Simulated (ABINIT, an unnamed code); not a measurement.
## Osmium: heat capacity C_V against temperature, fitted and tested on a withheld row

System: Osmium, 2 Os in the cell, space group P6_3/mmc. Cell as run: a = 2.751, b = 2.751, c = 4.352 Å, angles 90.0, 90.0, 120.0°, 2 atoms.

Method: DFT PBE, scalar-relativistic, plane waves, PseudoDojo norm-conserving pseudopotentials (ABINIT 10.8.3). Settings shared by all rows: cutoff 33 Ha, 12×12×6 k-mesh, nonlocal form Legendre, Gaussian occupations, smearing width 0.01 Ha, 3×3×2 q-mesh, DOS mesh 19×19×10. The base run prints -0.69 GPa, mostly the error of a finite basis; the relaxation, with a smoothed and higher cutoff, had brought the cell to rest. These are harmonic frequencies at zero temperature: anharmonic shifts and linewidths and thermal expansion are left out. Spin-orbit coupling is left out, which can matter for the heavy elements here. Electron-phonon sums were run after this but are left out, since no second program bore their λ out within 30 %; a λ that a log prints is not taken as a result. The q mesh stands for a supercell only 8.3 Å across, so branches between the solved wavevectors are rough. The cutoff lies under the value recommended for these files.

Harmonic thermodynamic functions per atom, summed over the density of states scaled to three modes an atom; melting is ignored.

The table, with one value held back:

```
temperature (K)  heat capacity C_V (J/mol-atom/K)
              0                              0.00
             50                              6.02
            100                             16.23
            200                             22.25
            300                                 ?
            400                             24.23
            500                             24.48
            600                             24.62
            700                             24.71
            800                             24.76
            900                             24.80
           1000                             24.83
```

Q: Choose a law, fit it, and give the withheld heat capacity C_V (temperature = 300 K).

**Law.** At high temperature the harmonic heat capacity approaches 3R as C_V = 3R (1 − Θ²/20T² + b/T⁴), a parabola in 1/T², with Θ the second-moment Debye temperature. Only rows above 0.85 × 3R are used. In symbols, C_V = c0 + c1 w + c2 w², w = 10⁴/T², with heat capacity C_V in J/mol-atom/K.

**Fit.** Least squares on 8 rows gives c0 = 24.9441, c1 = -11.686 and c2 = 3.6397.

```
temperature (K)         w  computed     fit  computed − fit
            200      0.25     22.25  22.250           0.000
            400    0.0625     24.23  24.228           0.002
            500      0.04     24.48  24.482          -0.002
            600  0.027778     24.62  24.622          -0.002
            700  0.020408     24.71  24.707           0.003
            800  0.015625     24.76  24.762          -0.002
            900  0.012346     24.80  24.800           0.000
           1000      0.01     24.83  24.828           0.002
```

The intercept, 24.94, stands against 3R = 24.94 J/(mol K). From the linear term, Θ = √(−20 × 10⁴ c1 / c0) = 306 K.

**Prediction.** At temperature = 300 K, w = 0.11111, so the law predicts 23.691 J/mol-atom/K. The computed value is 23.69 J/mol-atom/K, within one unit of its last digit of the prediction. The row lies between fitted rows, so this is an interpolation. The miss is of the size of the rounding of the printed values.

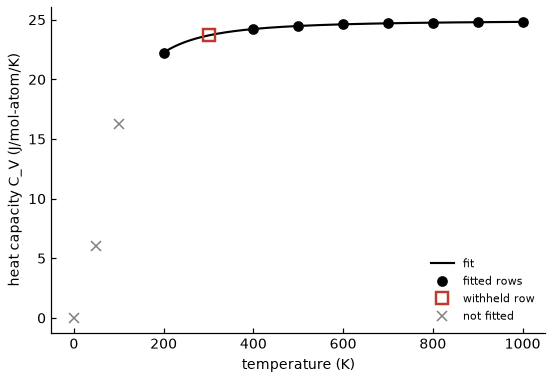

The rows, the fitted law and the withheld row.

Measured cost of this study's runs, whether or not they are used above (ABINIT, PBE, Os, 2 atoms, k-mesh 12×12×6, cutoff 33 Ha), on shared hosts:

| run | q-mesh | hardware | wall time |
| --- | --- | --- | --- |
| single point | – | 16 MPI ranks of Arm Neoverse V2 | 8.7 s |
| phonons by linear response | 3×3×2 | 16 MPI ranks of Arm Neoverse V2 | 14 min |
| phonon density of states | 3×3×2 | 1 thread of Arm Neoverse V2 | 0.61 s |

Each time is that of one step. Some steps read the files of earlier runs, which need not all be listed here.

[Host names and launcher messages were left out of these logs when they were recorded.]

[Logs are printed without paths, hosts, clocks, repeated set-up lines and the standing remarks that a program may print on its own settings, such as how far it seeks lower states.]

[Hosts, paths, dates, database ids (printed as entryN), source tags and the programs' standing remarks are cut or masked in the printed files.]
